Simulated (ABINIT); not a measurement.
## Positron calculation of Nb$_{2}$Br (part 1 of 2)

Nb$_{2}$Br (Immm, 3 atoms in the cell), computed with Kohn-Sham DFT of a periodic cell, PBE, JTH PAW PBE v2.0, no spin polarisation (ABINIT 10.8.3).

The structure was made by swapping elements on the sites of another compound; it need not be a known phase.

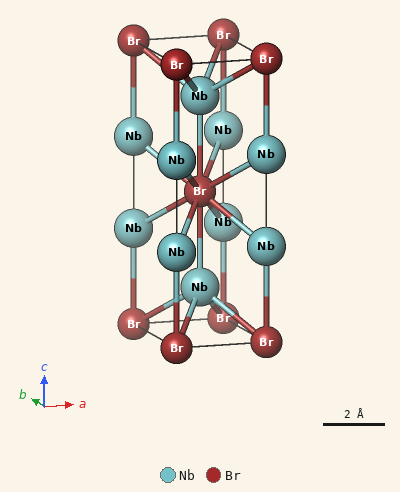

*The structure as given in the input (ball-and-stick view of the cell 2 times as large as that of the calculation, set on its symmetry axes, seen slightly off an axis). An atom can appear more than once, as a periodic image.*

### The input
```
# Datasets
ndtset 2

# Pseudopotentials
pp_dirpath "./"
pseudos "Nb.GGA_PBE-JTH.xml, Br.GGA_PBE-JTH.xml"

# Structure
acell 3*1.0 Angstrom
rprim
    -1.5663262600     2.1801870300     4.7637508800
     1.5663262600    -2.1801870300     4.7637508800
     1.5663262600     2.1801870300    -4.7637508800
ntypat 2
znucl 41 35
natom 3
typat 1 1 2
chkprim 0
chksymtnons 0
tolsym 1.0e-6
xred
   0.6622521900   0.6622521900            0.0
   0.3377478100   0.3377478100            0.0
            0.0            0.0            0.0

# Plane-wave basis
ecut 16.0
pawecutdg 32.0

# Exchange and correlation
ixc 11

# SCF cycle
nstep 80

# Output
iomode 3
prteig 0
prtebands 0
prtwf 0

# Dataset 1: electrons
kptopt1 1
ngkpt1 7 7 7
nshiftk1 1
shiftk1 0.0 0.0 0.0
nband1 21
occopt1 3
tsmear1 0.05 eV
tolvrs1 1.0e-10
prtden1 1

# Dataset 2: positron in the electrons' density
positron2 1
ixcpositron2 3
getden2 1
kptopt2 0
nkpt2 1
kpt2 0.0 0.0 0.0
nband2 1
occopt2 2
occ2 1.0
posocc2 1.0
toldfe2 1.0e-7
nline2 10
nnsclo2 2
optforces2 0
optstress2 0
prtden2 0
```

Run on 1 thread of Arm Neoverse V1, 112 GiB of memory available, shared host.

Command:
```bash
abinit run.abi > log 2>&1
```

### The program's output
```
.Version 10.8.3 of ABINIT
 DATASET    1 : space group Im m m (# 71); Bravais oI (body-center ortho.)
================================================================================
 Values of the parameters that define the memory need for DATASET  1.
     intxc =       0    ionmov =       0      iscf =      17    lmnmax =      18
     lnmax =       6     mgfft =      40  mpssoang =       3    mqgrid =    3001
     natom =       3  nloc_mem =       2    nspden =       1   nspinor =       1
    nsppol =       1      nsym =       8    n1xccc =       1    ntypat =       2
    occopt =       3   xclevel =       2
       mpw =        1358          nfft =       64000          nkpt =          64
 PAW method is used; the additional fine FFT grid is defined by:
   mgfftf=        54    nfftf =    157464
================================================================================
================================================================================

 DATASET    2 : space group Im m m (# 71); Bravais oI (body-center ortho.)
================================================================================
 Values of the parameters that define the memory need for DATASET  2.
     intxc =       0    ionmov =       0      iscf =      17    lmnmax =      18
     lnmax =       6     mgfft =      40  mpssoang =       3    mqgrid =    3001
     natom =       3  nloc_mem =       2    nspden =       1   nspinor =       1
    nsppol =       1      nsym =       8    n1xccc =       1    ntypat =       2
    occopt =       2   xclevel =       2
       mpw =         670          nfft =       64000          nkpt =           1
 PAW method is used; the additional fine FFT grid is defined by:
   mgfftf=        54    nfftf =    157464
================================================================================
================================================================================

--------------------------------------------------------------------------------
------------- Echo of variables that govern the present computation ------------
--------------------------------------------------------------------------------
 -outvars: echo values of preprocessed input variables --------
            acell      1.8897261259E+00  1.8897261259E+00  1.8897261259E+00 Bohr
              amu      9.29063800E+01  7.99040000E+01
          chkprim           0
      chksymtnons           0
             ecut      1.60000000E+01 Hartree
           getden1          0
           getden2          1
                       outvar_i_n : Printing only first  50 k-points.
              ixc          11
      ixcpositron1          1
      ixcpositron2          3
           jdtset        1    2
                       outvar_i_n : Printing only first  50 k-points.
           kptopt1          1
           kptopt2          0
         kptrlatt        7    0    0      0    7    0      0    0    7
          kptrlen1     4.14389872E+01
          kptrlen2     3.00000000E+01
            natom           3
            nband1         21
            nband2          1
           ndtset           2
            ngfft          40      40      40
          ngfftdg          54      54      54
             nkpt1         64
             nkpt2          1
            nline1          4
            nline2         10
           nnsclo1          0
           nnsclo2          2
            nstep          80
             nsym           8
           ntypat           2
                       prtocc : prtvol=0, do not print more k-points.
           occopt1          3
           occopt2          2
        optforces1          2
        optforces2          0
        optstress1          1
        optstress2          0
        pawecutdg      3.20000000E+01 Hartree
         positron1          0
         positron2          1
           prtden1          1
           prtden2          0
        prtebands           0
           prteig           0
            prtwf           0
            rprim     -1.5663262600E+00  2.1801870300E+00  4.7637508800E+00
                       1.5663262600E+00 -2.1801870300E+00  4.7637508800E+00
                       1.5663262600E+00  2.1801870300E+00 -4.7637508800E+00
           shiftk1     0.00000000E+00  0.00000000E+00  0.00000000E+00
           shiftk2     5.00000000E-01  5.00000000E-01  5.00000000E-01
          spgroup          71
           toldfe1     0.00000000E+00 Hartree
           toldfe2     1.00000000E-07 Hartree
           tolsym      1.00000000E-06
           tolvrs1     1.00000000E-10
           tolvrs2     0.00000000E+00
           tsmear1     1.83746611E-03 Hartree
           tsmear2     1.00000000E-02 Hartree
            typat      1  1  2
           useylm           1
                       outvars : Printing only first  50 k-points.
           xangst     -3.9695185522E-18 -1.0073551748E-16  6.3096089058E+00
                       8.7539380900E-18  6.0851443471E-17  3.2178928542E+00
                       0.0000000000E+00  0.0000000000E+00  0.0000000000E+00
            xcart     -7.5013029154E-18 -1.9036253918E-16  1.1923432794E+01
                       1.6542545513E-17  1.1499256253E-16  6.0809361970E+00
                       0.0000000000E+00  0.0000000000E+00  0.0000000000E+00
             xred      6.6225219000E-01  6.6225219000E-01 -1.8620048921E-17
                       3.3774781000E-01  3.3774781000E-01  5.1749491433E-18
                       0.0000000000E+00  0.0000000000E+00  0.0000000000E+00
            znucl       41.00000   35.00000

================================================================================

 chkinp: Checking input parameters for consistency, jdtset=   1.

 chkinp: Checking input parameters for consistency, jdtset=   2.

================================================================================
== DATASET  1 ==================================================================

--- !DatasetInfo
iteration_state: {dtset: 1, }
dimensions: {natom: 3, nkpt: 64, mband: 21, nsppol: 1, nspinor: 1, nspden: 1, mpw: 1358, }
cutoff_energies: {ecut:  16.0, pawecutdg:  32.0, }
electrons: {nelect:   3.30000000E+01, charge:   0.00000000E+00, occopt:   3.00000000E+00, tsmear:   1.83746611E-03, }
meta: {optdriver: 0, ionmov: 0, optcell: 0, iscf: 17, paral_kgb: 0, }
...

 Exchange-correlation functional for the present dataset will be:
  GGA: Perdew-Burke-Ernzerhof functional - ixc=11
  J.P.Perdew, K.Burke, M.Ernzerhof, PRL 77, 3865 (1996)

 Real(R)+Recip(G) space primitive vectors, cartesian coordinates (Bohr,Bohr^-1):
 R(1)= -2.9599277  4.1199564  9.0021845  G(1)=  0.0000000  0.1213605  0.0555421
 R(2)=  2.9599277 -4.1199564  9.0021845  G(2)=  0.1689230  0.0000000  0.0555421
 R(3)=  2.9599277  4.1199564 -9.0021845  G(3)=  0.1689230  0.1213605  0.0000000
 Unit cell volume ucvol=  4.3911838E+02 bohr^3
 Angles (23,13,12)=  1.46709042E+02  1.33004694E+02  5.88050069E+01 degrees

 Coarse grid specifications (used for wave-functions):

 getcut: wavevector=  0.0000  0.0000  0.0000  ngfft=  40  40  40
         ecut(hartree)=     16.000   => boxcut(ratio)=   2.15137

 Fine grid specifications (used for densities):

 getcut: wavevector=  0.0000  0.0000  0.0000  ngfft=  54  54  54
         ecut(hartree)=     32.000   => boxcut(ratio)=   2.05338

--- Pseudopotential description ------------------------------------------------
- pspini: atom type   1  psp file is ./Nb.GGA_PBE-JTH.xml
 Pseudopotential format is: paw10
 basis_size (lnmax)=  6 (lmn_size= 18), orbitals=   0   0   1   1   2   2
 Spheres core radius: rc_sph= 2.22094190
 Shapefunction is BESSEL type: shapef(r,l)=aa(1,l)*jl(q(1,l)*r)+aa(2,l)*jl(q(2,l)*r)
 Radius for shape functions =  1.90969629
 Compensation charge density is not taken into account in XC energy/potential

- pspini: atom type   2  psp file is ./Br.GGA_PBE-JTH.xml
 Pseudopotential format is: paw10
 basis_size (lnmax)=  4 (lmn_size=  8), orbitals=   0   0   1   1
 Spheres core radius: rc_sph= 2.20918964
 Shapefunction is BESSEL type: shapef(r,l)=aa(1,l)*jl(q(1,l)*r)+aa(2,l)*jl(q(2,l)*r)
 Radius for shape functions =  2.00422552
 Compensation charge density is not taken into account in XC energy/potential

   2.02260675E+03                                ecore*ucvol(ha*bohr**3)
--------------------------------------------------------------------------------

================================================================================

--- !BeginCycle
iteration_state: {dtset: 1, }
solver: {iscf: 17, nstep: 80, nline: 4, wfoptalg: 10, }
tolerances: {tolvrs: 1.00E-10, }
...

     iter   Etot(hartree)      deltaE(h)  residm     nres2
 ETOT  1  -128.25721034635    -1.283E+02 7.377E-01 1.540E+01
 ETOT  2  -128.58056670874    -3.234E-01 1.394E-02 2.428E+00
 ETOT  3  -128.58021907632     3.476E-04 2.974E-03 6.116E-01
 ETOT  4  -128.57997699668     2.421E-04 2.486E-03 1.043E-02
 ETOT  5  -128.57997947875    -2.482E-06 9.767E-04 1.644E-03
 ETOT  6  -128.57998040454    -9.258E-07 1.180E-03 6.826E-05
 ETOT  7  -128.57998031354     9.099E-08 3.506E-04 4.243E-06
 ETOT  8  -128.57998032832    -1.477E-08 2.892E-04 4.368E-07
 ETOT  9  -128.57998032767     6.508E-10 9.774E-05 2.430E-08
 ETOT 10  -128.57998032768    -1.458E-11 2.119E-04 3.055E-09
 ETOT 11  -128.57998032772    -4.351E-11 5.956E-05 6.750E-11

 At SCF step   11       nres2   =  6.75E-11 < tolvrs=  1.00E-10 =>converged.

 Cartesian components of stress tensor (hartree/bohr^3)
  sigma(1 1)=  4.29160635E-04  sigma(3 2)=  0.00000000E+00
  sigma(2 2)=  4.05973205E-04  sigma(3 1)=  0.00000000E+00
  sigma(3 3)=  4.11052551E-04  sigma(2 1)=  0.00000000E+00

--- !ResultsGS
iteration_state: {dtset: 1, }
comment   : Summary of ground state results
lattice_vectors:
- [ -2.9599277,   4.1199564,   9.0021845, ]
- [  2.9599277,  -4.1199564,   9.0021845, ]
- [  2.9599277,   4.1199564,  -9.0021845, ]
lattice_lengths: [  10.33318,   10.33318,   10.33318, ]
lattice_angles: [146.709, 133.005,  58.805, ] # degrees, (23, 13, 12)
lattice_volume:   4.3911838E+02
convergence: {deltae: -4.351E-11, res2:  6.750E-11, residm:  5.956E-05, diffor: null, }
etotal    :  -1.28579980E+02
entropy   :   0.00000000E+00
fermie    :   3.30847546E-01
cartesian_stress_tensor: # hartree/bohr^3
- [  4.29160635E-04,   0.00000000E+00,   0.00000000E+00, ]
- [  0.00000000E+00,   4.05973205E-04,   0.00000000E+00, ]
- [  0.00000000E+00,   0.00000000E+00,   4.11052551E-04, ]
pressure_GPa:  -1.2221E+01
xred      :
- [  6.6225E-01,   6.6225E-01,  -1.8620E-17, Nb]
- [  3.3775E-01,   3.3775E-01,   5.1749E-18, Nb]
- [  0.0000E+00,   0.0000E+00,   0.0000E+00, Br]
cartesian_forces: # hartree/bohr
- [  1.92362358E-18,  -2.46614341E-19,   1.04318363E-02, ]
- [ -1.92362358E-18,   2.46614341E-19,  -1.04318363E-02, ]
- [  7.10702870E-31,   5.10594987E-31,   2.33679845E-31, ]
force_length_stats: {min:   9.05766019E-31, max:   1.04318363E-02, mean:   6.95455753E-03, }
...

 Integrated electronic density in atomic spheres:
 ------------------------------------------------
 Atom  Sphere_radius  Integrated_density
    1        2.22094         10.02914869
    2        2.22094         10.02914869
    3        2.20919          4.87770038

================================================================================

 ----iterations are completed or convergence reached----

 Mean square residual over all n,k,spin=   42.805E-08; max=  59.560E-06
 reduced coordinates (array xred) for    3 atoms
       0.662252190000      0.662252190000     -0.000000000000
       0.337747810000      0.337747810000      0.000000000000
       0.000000000000      0.000000000000      0.000000000000
 rms dE/dt=  7.6677E-02; max dE/dt=  9.3909E-02; dE/dt below (all hartree)
    1      -0.093909314895     -0.093909314895      0.093909314895
    2       0.093909314895      0.093909314895     -0.093909314895
    3      -0.000000000000     -0.000000000000     -0.000000000000

 cartesian coordinates (angstrom) at end:
    1     -0.00000000000000    -0.00000000000000     6.30960890578885
    2      0.00000000000000     0.00000000000000     3.21789285421114
    3      0.00000000000000     0.00000000000000     0.00000000000000

 cartesian forces (hartree/bohr) at end:
    1      0.00000000000000    -0.00000000000000     0.01043183628871
    2     -0.00000000000000     0.00000000000000    -0.01043183628871
    3      0.00000000000000     0.00000000000000     0.00000000000000
 frms,max,avg= 4.9176148E-03 1.0431836E-02   0.000E+00  0.000E+00  0.000E+00 h/b
```

The ABINIT run behind this (3 atoms in its input) took 1.8 min of wall time on one thread of Arm Neoverse V1. The machine was shared with other jobs, which can slow a run.
